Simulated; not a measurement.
## NaBi: single-point calculation

- system: NaBi (P4/mmm, 2 atoms in the cell)
- method: DFT, PBEsol, plane waves, PAW, spin-orbit coupling

The structure derives from a Materials Project entry. Figures and captions count atoms from 1; the log counts them from 0 in places.

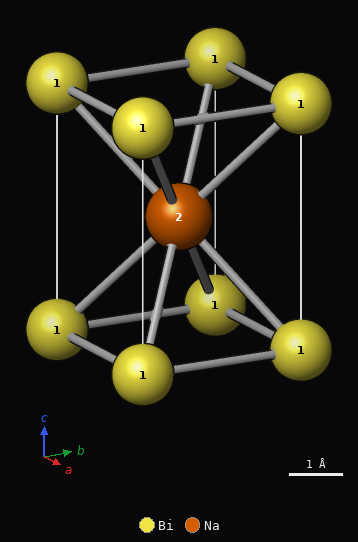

**Figure 1.** The input geometry (ball-and-stick view of the cell of the calculation, seen at an oblique angle; atoms are numbered from 1 in the order of the input). An atom can appear more than once, as a periodic image.

**Input file**
```yaml
crystal:
  lattice:
    - [3.4052041013, 0.0, 0.0]
    - [0.0, 3.4052041013, 0.0]
    - [0.0, 0.0, 4.8671393079]
  atoms:
    - { symbol: Bi, position: [0.0, 0.0, 0.0] }
    - { symbol: Na, position: [0.5, 0.5, 0.5] }
basis:
  ecutwfc: 420
  ecutrho_ratio: 4
kpoints:
  mp_grid: { grid: [8, 8, 6] }
hamiltonian:
  xc: pbesol
scf:
  occupations: { method: gaussian, width: 0.05 }
output:
  forces: true
  stress: true
magnetization:
  noncollinear: true
  spin_orbit: true
```

Machine: 4 threads of Intel Xeon (Granite Rapids), 32 GiB of memory available, shared host.

Launch command:
```bash
dft run input.yaml --threads 4 --pin off --max-ram 9216MiB --backend cpu --events-out ev --progress --plain --runs-dir out
```

**Log**
```
Engine: dft, x86_64-unknown-linux-gnu
Pseudopotentials: kind: paw_fr
Pseudopotential: Bi, paw_fr, valence charge 15, recommended cutoff 420 eV (normal), Bi.paw#standard-fr
Pseudopotential: Na, paw_fr, valence charge 9, recommended cutoff 420 eV (normal), Na.paw#standard-fr
Functional definition: PBEsol
  exchange = pbesol_x
  correlation = pbesol_c
non-collinear run that drives no moment, with spin-orbit: no starting moment large enough to seed its density (crystal.atoms[].spin), no starting occupations that ask for one, no magnetisation constraint and no magnetic field, so the semilocal B_xc is pinned to zero
Crystal: 2 atoms, lattice volume = 56.436 Å³
Basis set: ecut = 420 eV, 1093 PW (Γ), exchange–correlation on 48×48×72 points (8 copies of the dense FFT grid, shifted against one another)
Bands: 32, of which v1, the nominal top of the filled ones, is band 24 counted from 1 (23 counted from 0)
Symmetry: 16 space group operations + 16 with time reversal
Magnetic group: BNS 123.340 (UNI 1000), of the structure as read, at distance tolerance 3.8e-5 Å
k-points: 60 of 384
Projection manifold: j_resolved (fully-relativistic pseudo-atomic orbitals)
Non-local potential: Bi, projectors of the file, l = 0: 2, l = 1: 4, l = 2: 4, l = 3: 4
Non-local potential: Na, projectors of the file, l = 0: 3, l = 1: 4, l = 2: 2
PAW form: soft (Blöchl's): semilocal exchange-correlation on the pseudo side does not see the compensation charge
PAW frozen core: Bi, regenerated for the run's functional, and the local potential with it (the file was generated under x = pbe(κ = 0.804, μ = 0.2195149727645171), c = pbe(β = 0.06672455060314922))
PAW frozen core: Na, regenerated for the run's functional, and the local potential with it (the file was generated under x = pbe(κ = 0.804, μ = 0.2195149727645171), c = pbe(β = 0.06672455060314922))
PAW one-centre angular grid: Bi, 590 points (default); XC on 64 Gauss nodes
PAW one-centre angular grid: Na, 110 points (default); XC on 96 Gauss nodes
Initial density: superposition of atomic densities (chi_scale 0.1, normalization cell, long waves kept (reshape's long-wave potential 0.00 eV rms))
Initial wavefunctions: pseudopotential atomic-orbital guess
Functional: x = pbesol(κ = 0.804, μ = 0.12345679012345678), c = pbesol(β = 0.046)
SCF iter   1: F=—  HF=-13760.019967 eV  |F-HF|=—  |Δ(HF+E_count)|=         —  Δρ=3.99e-2  dr2=1.28e0  dr2_m=0.00e0 (ungated)  ethr=3.10e-3  |M|=0.00e0 ∫|m|=0.00e0 μB  |m|>n=0.0e0 m-floor=0.0e0 τ_xc=0.0e0  β_m=0.30  ⟨swp⟩=9.2  Hψ=5549  notcnv=0  defer=24
preconditioner: auto → Kerker (q_TF=auto, 2.366 Å⁻¹)  [metal: Δε(μ)=0.027 eV  Ē_g=8.866 eV  σ=0.050 eV  W_gap=0.29  n_scr=14 (ndim 8)  ℏωp=12.1 eV  f_vac=0.000  D(μ)=0.82/eV (n_scr^D=2)]
spin=Noncollinear: Kerker preconditioning applied to the charge; magnetization (m_x, m_y, m_z) channels mix plain (no charge-response kernel on spin).
SCF iter   2: F=—  HF=-13759.769081 eV  |F-HF|=—  |Δ(HF+E_count)|=   2.51e-1  Δρ=2.71e-2  dr2=7.54e-1  dr2_m=0.00e0 (ungated)  ethr=3.10e-3  |M|=0.00e0 ∫|m|=0.00e0 μB  |m|>n=0.0e0 m-floor=0.0e0 τ_xc=0.0e0  β_m=0.63  ⟨swp⟩=2.0  Hψ=1301  notcnv=0  defer=194
SCF iter   3: F=—  HF=-13759.481426 eV  |F-HF|=—  |Δ(HF+E_count)|=   2.88e-1  Δρ=5.31e-3  dr2=4.78e-2  dr2_m=0.00e0 (ungated)  ethr=3.10e-3  |M|=0.00e0 ∫|m|=0.00e0 μB  |m|>n=0.0e0 m-floor=0.0e0 τ_xc=0.0e0  β_m=0.76  ⟨swp⟩=2.9  Hψ=1680  notcnv=0  defer=194
SCF iter   4: F=—  HF=-13759.462173 eV  |F-HF|=—  |Δ(HF+E_count)|=   1.93e-2  Δρ=1.80e-3  dr2=4.02e-3  dr2_m=0.00e0 (ungated)  ethr=1.99e-4  |M|=0.00e0 ∫|m|=0.00e0 μB  |m|>n=0.0e0 m-floor=0.0e0 τ_xc=0.0e0  β_m=0.88  ⟨swp⟩=2.3  Hψ=1281  notcnv=0  defer=198
SCF iter   5: F=—  HF=-13759.461163 eV  |F-HF|=—  |Δ(HF+E_count)|=   1.01e-3  Δρ=6.78e-4  dr2=3.81e-4  dr2_m=0.00e0 (ungated)  ethr=1.67e-5  |M|=0.00e0 ∫|m|=0.00e0 μB  |m|>n=0.0e0 m-floor=0.0e0 τ_xc=0.0e0  β_m=0.94  ⟨swp⟩=2.0  Hψ=1022  notcnv=0  defer=200
SCF iter   6: F=—  HF=-13759.461137 eV  |F-HF|=—  |Δ(HF+E_count)|=   2.64e-5  Δρ=1.30e-4  dr2=9.09e-6  dr2_m=0.00e0 (ungated)  ethr=1.59e-6  |M|=0.00e0 ∫|m|=0.00e0 μB  |m|>n=0.0e0 m-floor=0.0e0 τ_xc=0.0e0  β_m=0.97  ⟨swp⟩=3.0  Hψ=1539  notcnv=0  defer=200
SCF iter   7: F=—  HF=-13759.461137 eV  |F-HF|=—  |Δ(HF+E_count)|=   2.56e-7  Δρ=4.41e-5  dr2=1.89e-6  dr2_m=0.00e0 (ungated)  ethr=3.79e-8  |M|=0.00e0 ∫|m|=0.00e0 μB  |m|>n=0.0e0 m-floor=0.0e0 τ_xc=0.0e0  β_m=0.98  ⟨swp⟩=2.0  Hψ=1560  notcnv=0  defer=200
SCF iter   8: F=—  HF=-13759.461137 eV  |F-HF|=—  |Δ(HF+E_count)|=   1.40e-8  Δρ=1.34e-5  dr2=2.09e-7  dr2_m=0.00e0 (ungated)  ethr=7.88e-9  |M|=0.00e0 ∫|m|=0.00e0 μB  |m|>n=0.0e0 m-floor=0.0e0 τ_xc=0.0e0  β_m=0.99  ⟨swp⟩=2.0  Hψ=1517  notcnv=0  defer=200
SCF iter   9: F=-13759.461137 eV  HF=-13759.461137 eV  |F-HF|=1.45e-9  |Δ(HF+E_count)|=   5.01e-9  Δρ=3.16e-6  dr2=8.83e-9  dr2_m=0.00e0 (ungated)  ethr=4.17e-10  |M|=0.00e0 ∫|m|=0.00e0 μB  |m|>n=0.0e0 m-floor=0.0e0 τ_xc=0.0e0  ⟨swp⟩=4.2  Hψ=2872  notcnv=0
SCF 1 converged in 9 iterations: F = -13759.461137 eV  dr2 = 8.83e-9
  greatest PAW one-centre occupation: 0.999 electrons in one spin orbital (limit 2), on the Na atom at site 1 (counted from 0), in its partial waves of l = 0
```

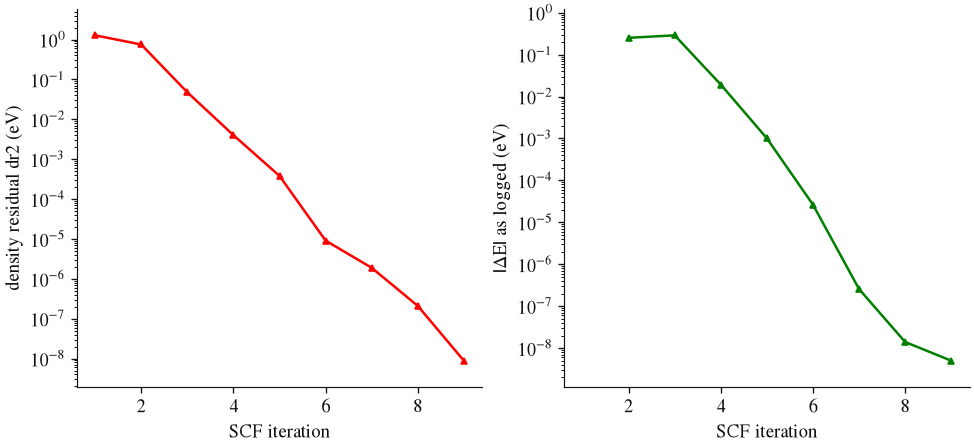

**Figure 2.** Convergence of the self-consistent field: density residual dr2 and size of the energy change against the SCF iteration. The residual falls at every step.

```
SCF converged after 9 iterations
Magnetization: |M| = 0.0000 μB,  M = (+0.0000, +0.0000, +0.0000) μB
Absolute magnetization: 0.0000 μB (∫|m|)
  site 0: m = (+0.0000, +0.0000, +0.0000) μB, |m| = 0.0000 μB  (R = 1.40 Å)
  site 1: m = (+0.0000, +0.0000, +0.0000) μB, |m| = 0.0000 μB  (R = 1.40 Å)
Free energy (F): -13759.461137 eV
Harris-Foulkes:  -13759.461137 eV  (|F-HF|=1.45e-9)
Internal energy: -13759.459740 eV  (E = F + TS)
E sigma→0 (E₀):  -13759.460438 eV
Entropy (-TS):   -0.001397 eV (-0.698 meV/atom)
Fermi energy:    7.800397 eV
--- Per-component energies (eV) ---
  E_band       = -318.015897
  E_kinetic    = 425.739257
  E_local      = -2784.398546  (includes V_loc(G=0)·N_el)
  E_nonlocal   = 677.750317
  E_hartree    = 942.395337
  E_xc         = -189.035786
  E_vxc        = -194.131381  (∫ρ·V_xc dr)
  E_paw        = -10804.972311  (= ΣΔE_a)
  E_vpaw       = -327.768204  (= ΣTr[D̂ρ^β])
  E_aug_tail   = -0.000447  (compensation charges beyond the density's cutoff)
  E_ewald      = -2027.094464
  E_core_change = 0.156904  (= ΣΔE_core)
  E_smearing   = -0.001397  (= −TS)
  E_closure    = -0.000000  (closes the sum)
  Σ components = -13759.461137   (vs F -13759.461137, Δ=0.00e0)
--- Forces (eV/Å), atoms counted from 1 ---
  atom   1  Bi    -0.00000000     0.00000000     0.00000000
  atom   2  Na     0.00000000    -0.00000000     0.00000000
  max |Σ_I F_I| component: 3.16e-30 eV/Å
--- Stress (GPa, compression-positive) ---
        0.213673       0.000000       0.000000
        0.000000       0.213673       0.000000
        0.000000       0.000000      -0.758276
  P = ⅓ Tr σ = -0.1103 GPa (-1.103 kbar)
```

**Key numbers**

- outcome: converged
- space group (tolerance 0.01 Å): P4/mmm (123)
- electrons treated: 24
- free energy: −13759.4611 eV
- Fermi energy: 7.800 eV
- net moment of the cell: 0.00 μB
- integrated absolute moment: 0.00 μB
- pressure: −0.11 GPa
- largest force (length of the vector): under 0.001 eV/Å
- wall time: 2.3 s (CPU time 7.6 s)
- peak memory: 0.61 GiB

**Notes**

Settings chosen away from the usual ones: hamiltonian.xc = "pbesol".
